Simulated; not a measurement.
**K2NiO2: a scan of the volume**

The task, for K2NiO2: follow the energy without spin against volume.

Method: DFT PBE+U, scalar-relativistic, plane waves, PAW.

### 1 The system as given

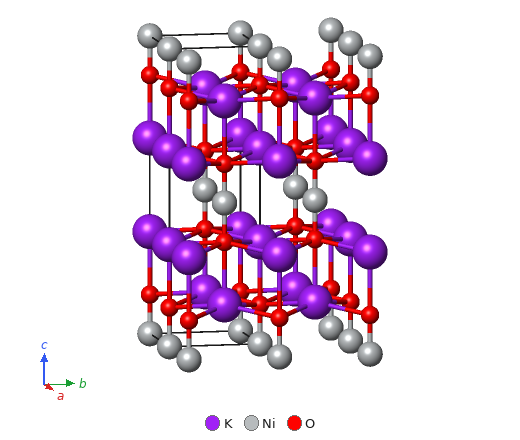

The starting structure, seen slightly off an axis (potassium purple, nickel light grey, oxygen red). 2×2×1 cells are drawn. Atoms on the faces are drawn again on the opposite ones. The cell drawn here is the conventional one.

As a file:

```
CELL_PARAMETERS angstrom
-1.97640 1.97640 6.41920
1.97640 -1.97640 6.41920
1.97640 1.97640 -6.41920
ATOMIC_POSITIONS crystal
K 0.65740 0.65740 0.00000
K 0.34260 0.34260 0.00000
Ni 0.00000 0.00000 0.00000
O 0.86860 0.86860 0.00000
O 0.13140 0.13140 0.00000
```

Source of the structure: the Crystallography Open Database. It is taken as it stands there.

### 2 The base input

input.yaml reads:

```yaml
crystal:
  lattice:
    - [-1.9764, 1.9764, 6.4192]
    - [1.9764, -1.9764, 6.4192]
    - [1.9764, 1.9764, -6.4192]
  atoms:
    - { symbol: K, position: [0.6574, 0.6574, 0.0] }
    - { symbol: K, position: [0.3426, 0.3426, 0.0] }
    - { symbol: Ni, position: [0.0, 0.0, 0.0], spin: 1.5 }
    - { symbol: O, position: [0.8686, 0.8686, 0.0], spin: 0.23 }
    - { symbol: O, position: [0.1314, 0.1314, 0.0], spin: 0.23 }
basis:
  ecutwfc: 420
kpoints:
  mp_grid: { grid: [8, 8, 8] }
hamiltonian:
  xc: pbe
  hubbard: { sites: [{ species: Ni, l: d, u_eff: 6.2 }] }
scf:
  occupations: { method: gaussian, width: 0.02 }
output:
  forces: true
  stress: true
  eigenvalues: true
  populations: true
  write_density: true
  write_potential: true
  elf: true
  volumetric_format: npy
magnetization:
  spin_polarized: true
```

It was run beforehand and gave: -2009.7487 eV/atom at zero smearing, pressure 2.93 GPa, largest force 1.235 eV/Å, gap on the mesh 2.57 eV, site moments Ni +1.37, O +0.21 (×2) μB, in 29 SCF cycles and 3.6 min.

### 3 V/V0 = 0.8, start: no spin polarisation

input.yaml reads:

```yaml
crystal:
  lattice:
    - [-1.8347272342, 1.8347272342, 5.9590574081]
    - [1.8347272342, -1.8347272342, 5.9590574081]
    - [1.8347272342, 1.8347272342, -5.9590574081]
  atoms:
    - { symbol: K, position: [0.6574, 0.6574, 0.0] }
    - { symbol: K, position: [0.3426, 0.3426, 0.0] }
    - { symbol: Ni, position: [0.0, 0.0, 0.0] }
    - { symbol: O, position: [0.8686, 0.8686, 0.0] }
    - { symbol: O, position: [0.1314, 0.1314, 0.0] }
basis:
  ecutwfc: 420
kpoints:
  mp_grid: { grid: [8, 8, 8] }
hamiltonian:
  xc: pbe
  hubbard: { sites: [{ species: Ni, l: d, u_eff: 6.2 }] }
scf:
  occupations: { method: gaussian, width: 0.02 }
output:
  forces: true
  stress: true
  eigenvalues: true
```

Started as:

```bash
$ dft run input.yaml --threads 1 --pin off --max-ram 2560MiB --backend cpu --events-out ev --progress --plain --runs-dir out
```

What it wrote (excerpt; [...] marks lines left out):

```text
Warning: RAYON_NUM_THREADS=1 ignored (pool sized by the plan → 1); use --threads N
[...]
K: projections on atomic orbitals take those of the free atom [Ne] 3s2 3p6 4s1, of charge +0.00 (hamiltonian.pseudopotentials.projection_atoms); the dataset's partial waves leave at most 2.3e-7 of an orbital's norm unspanned inside its sphere
Ni: projections on atomic orbitals take those of the free atom [Ne] 3s2 3p6 3d8 4s2, of charge +0.00 (hamiltonian.pseudopotentials.projection_atoms); the dataset's partial waves leave at most 1.6e-6 of an orbital's norm unspanned inside its sphere
O: projections on atomic orbitals take those of the free atom [He] 2s2 2p4, of charge +0.00 (hamiltonian.pseudopotentials.projection_atoms); the dataset's partial waves leave at most 1.9e-8 of an orbital's norm unspanned inside its sphere
[...]
Pseudopotentials: kind: paw
Pseudopotential: K, paw, valence charge 9, recommended cutoff 420 eV (normal), K.paw
Pseudopotential: Ni, paw, valence charge 18, recommended cutoff 420 eV (normal), Ni.paw
Pseudopotential: O, paw, valence charge 6, recommended cutoff 420 eV (normal), O.paw
Functional definition: PBE
[...]
Crystal: 5 atoms, lattice volume = 80.238 Å³
Basis set: ecut = 420 eV, 1567 PW (Γ), FFT grids on a1+a3, a2+a3, a3, exchange–correlation on 50×50×90 points (8 copies of the dense FFT grid, shifted against one another)
Bands: 29, of which v1, the nominal top of the filled ones, is band 24 counted from 1 (23 counted from 0)
Symmetry: 16 space group operations
Space group: I4/mmm (ITA 139), of the structure as read, at distance tolerance 4.3e-5 Å
k-points: 59 of 512
[...]
SCF iter   1: F=—  HF=-10048.124063 eV  |F-HF|=—  |Δ(HF+E_count)|=         —  Δρ=1.62e-1  dr2=1.71e1  ethr=3.10e-3  ⟨swp⟩=7.8  Hψ=7651  notcnv=0
[...]
SCF iter  13: F=-10045.689155 eV  HF=-10045.689155 eV  |F-HF|=2.43e-8  |Δ(HF+E_count)|=   7.66e-9  Δρ=6.60e-6  dr2=3.72e-8  ethr=2.08e-10  ⟨swp⟩=6.8  Hψ=7294  notcnv=0
[...]
SCF converged after 13 iterations
Free energy (F): -10045.689155 eV
[...]
E sigma→0 (E₀):  -10045.687760 eV
Entropy (-TS):   -0.002790 eV (-0.558 meV/atom)
Fermi energy:    7.450371 eV
[...]
--- Forces (eV/Å), atoms counted from 1 ---
  atom   1  K      0.00000000     0.00000000    -0.44622171
  atom   2  K      0.00000000     0.00000000     0.44622171
  atom   3  Ni    -0.00000000     0.00000000    -0.00000000
  atom   4  O     -0.00000000    -0.00000000    -5.38944917
  atom   5  O      0.00000000     0.00000000     5.38944917
[...]
--- Stress (GPa, compression-positive) ---
        9.239746      -0.000000      -0.000000
       -0.000000       9.239746      -0.000000
       -0.000000      -0.000000      45.771390
  P = ⅓ Tr σ = 21.4170 GPa (214.170 kbar)
--- Band table (eV; the first three rows and the last of 59) ---
[...]
Occupation matrices written to <dir>
```

Wall time 10 s (1 thread of Arm Neoverse V2, shared host); peak memory 0.47 GiB.

Result: -2009.1376 eV/atom at zero smearing, pressure 21.42 GPa, largest force 5.389 eV/Å and no gap on the mesh. The log warns that the count of filled bands differs between k-points.

### 4 V/V0 = 0.86, start: no spin polarisation

Edit input.yaml of step 3 so:

```diff
@@ -2,5 +2,5 @@
   lattice:
-    - [-1.8347272342, 1.8347272342, 5.9590574081]
-    - [1.8347272342, -1.8347272342, 5.9590574081]
-    - [1.8347272342, 1.8347272342, -5.9590574081]
+    - [-1.879494225, 1.879494225, 6.1044572604]
+    - [1.879494225, -1.879494225, 6.1044572604]
+    - [1.879494225, 1.879494225, -6.1044572604]
   atoms:
```

Started as:

```bash
$ dft run input.yaml --threads 1 --pin off --max-ram 2560MiB --backend cpu --events-out ev --progress --plain --runs-dir out
```

What it wrote (excerpt; [...] marks lines left out):

```text
Warning: RAYON_NUM_THREADS=1 ignored (pool sized by the plan → 1); use --threads N
[...]
K: projections on atomic orbitals take those of the free atom [Ne] 3s2 3p6 4s1, of charge +0.00 (hamiltonian.pseudopotentials.projection_atoms); the dataset's partial waves leave at most 2.3e-7 of an orbital's norm unspanned inside its sphere
Ni: projections on atomic orbitals take those of the free atom [Ne] 3s2 3p6 3d8 4s2, of charge +0.00 (hamiltonian.pseudopotentials.projection_atoms); the dataset's partial waves leave at most 1.6e-6 of an orbital's norm unspanned inside its sphere
O: projections on atomic orbitals take those of the free atom [He] 2s2 2p4, of charge +0.00 (hamiltonian.pseudopotentials.projection_atoms); the dataset's partial waves leave at most 1.9e-8 of an orbital's norm unspanned inside its sphere
[...]
Pseudopotentials: kind: paw
[...]
SCF iter  13: F=-10046.328800 eV  HF=-10046.328800 eV  |F-HF|=4.99e-8  |Δ(HF+E_count)|=   4.35e-8  Δρ=8.40e-6  dr2=6.91e-8  ethr=2.08e-10  ⟨swp⟩=6.6  Hψ=7487  notcnv=0
[...]
SCF converged after 13 iterations
Free energy (F): -10046.328800 eV
[...]
E sigma→0 (E₀):  -10046.326999 eV
Entropy (-TS):   -0.003603 eV (-0.721 meV/atom)
Fermi energy:    6.598883 eV
[...]
--- Forces (eV/Å), atoms counted from 1 ---
  atom   1  K     -0.00000000     0.00000000    -0.38372109
  atom   2  K      0.00000000     0.00000000     0.38372109
  atom   3  Ni    -0.00000000     0.00000000     0.00000000
  atom   4  O      0.00000000     0.00000000    -3.62289391
  atom   5  O     -0.00000000     0.00000000     3.62289391
[...]
--- Stress (GPa, compression-positive) ---
        5.443253       0.000000       0.000000
        0.000000       5.443253       0.000000
       -0.000000      -0.000000      28.445985
  P = ⅓ Tr σ = 13.1108 GPa (131.108 kbar)
--- Band table (eV; the first three rows and the last of 59) ---
[...]
Occupation matrices written to <dir>
```

Wall time 12 s (1 thread of Arm Neoverse V2, shared host); peak memory 0.49 GiB.

Result: -2009.2654 eV/atom at zero smearing, pressure 13.11 GPa, largest force 3.623 eV/Å and no gap on the mesh. The log warns that the count of filled bands differs between k-points.

### 5 V/V0 = 0.92, start: no spin polarisation

Edit input.yaml of step 4 so:

```diff
@@ -2,5 +2,5 @@
   lattice:
-    - [-1.879494225, 1.879494225, 6.1044572604]
-    - [1.879494225, -1.879494225, 6.1044572604]
-    - [1.879494225, 1.879494225, -6.1044572604]
+    - [-1.9222245561, 1.9222245561, 6.2432421933]
+    - [1.9222245561, -1.9222245561, 6.2432421933]
+    - [1.9222245561, 1.9222245561, -6.2432421933]
   atoms:
```

Started as:

```bash
$ dft run input.yaml --threads 1 --pin off --max-ram 2560MiB --backend cpu --events-out ev --progress --plain --runs-dir out
```

What it wrote (excerpt; [...] marks lines left out):

```text
Warning: RAYON_NUM_THREADS=1 ignored (pool sized by the plan → 1); use --threads N
[...]
K: projections on atomic orbitals take those of the free atom [Ne] 3s2 3p6 4s1, of charge +0.00 (hamiltonian.pseudopotentials.projection_atoms); the dataset's partial waves leave at most 2.3e-7 of an orbital's norm unspanned inside its sphere
Ni: projections on atomic orbitals take those of the free atom [Ne] 3s2 3p6 3d8 4s2, of charge +0.00 (hamiltonian.pseudopotentials.projection_atoms); the dataset's partial waves leave at most 1.6e-6 of an orbital's norm unspanned inside its sphere
O: projections on atomic orbitals take those of the free atom [He] 2s2 2p4, of charge +0.00 (hamiltonian.pseudopotentials.projection_atoms); the dataset's partial waves leave at most 1.9e-8 of an orbital's norm unspanned inside its sphere
[...]
Pseudopotentials: kind: paw
[...]
the search or the solves at the SCF's close seem to have found levels that the self-consistency loop had missed (the run counts 1). By its estimate they hold under 1e-12 electrons; where the run keeps them, the occupations were computed again with them
[...]
SCF converged after 14 iterations
Free energy (F): -10046.703413 eV
[...]
E sigma→0 (E₀):  -10046.701347 eV
Entropy (-TS):   -0.004132 eV (-0.826 meV/atom)
Fermi energy:    5.864770 eV
[...]
--- Forces (eV/Å), atoms counted from 1 ---
  atom   1  K     -0.00000000    -0.00000000    -0.33191739
  atom   2  K      0.00000000    -0.00000000     0.33191739
  atom   3  Ni    -0.00000000     0.00000000    -0.00000000
  atom   4  O      0.00000000     0.00000000    -2.23882390
  atom   5  O     -0.00000000    -0.00000000     2.23882390
[...]
--- Stress (GPa, compression-positive) ---
        2.754158       0.000000       0.000000
        0.000000       2.754158       0.000000
        0.000000       0.000000      15.964049
  P = ⅓ Tr σ = 7.1575 GPa (71.575 kbar)
--- Band table (eV; the first three rows and the last of 59) ---
[...]
Occupation matrices written to <dir>
```

Run time: 15 s. Hardware: 1 thread of Arm Neoverse V2, shared host; peak memory 0.51 GiB.

This run gives -2009.3403 eV/atom at zero smearing, pressure 7.16 GPa, largest force 2.239 eV/Å and no gap on the mesh. The log warns that the count of filled bands differs between k-points.

(Part 1 of 2 ends here.)
